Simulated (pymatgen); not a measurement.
# GaGeTe: neutron powder diffraction

GaGeTe in the trigonal space group R3̄m, with a = 4.072 Å and c = 36.015 Å (computed by DFT). This is a computed pattern, not a measured one: kinematic neutron intensities for neutrons of 1.622 Å from 5° to 60°, with the atoms at rest, nuclear scattering alone. Lines under 0.5 % of the strongest are left out.

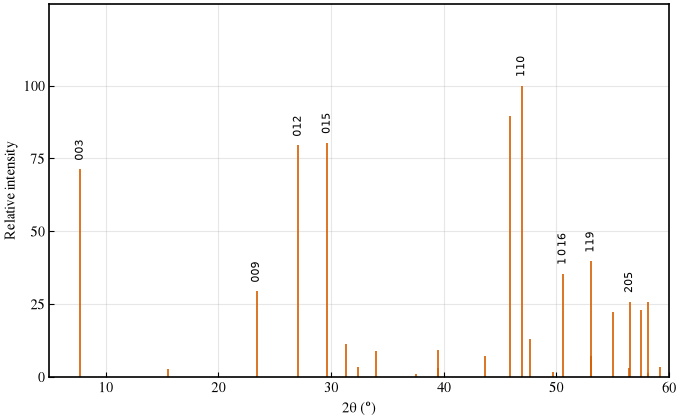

The strongest line is (110) at 2θ = 46.95°, which by Bragg's law belongs to a spacing of 2.036 Å. The next strongest, (0 1 14) at 45.94°, reaches 89 % of it. The lines (003), (009), (0 0 12) and (0 0 15) are orders of reflection by the same planes, stacked along the long c axis. The first line, (003) at 7.75°, comes from the widest-spaced planes that reflect noticeably, 12.005 Å apart.

Cost of the run (pymatgen, neutron powder pattern, GaGeTe): 1.2 s of wall time on 1 thread of Arm Neoverse V2, shared host.
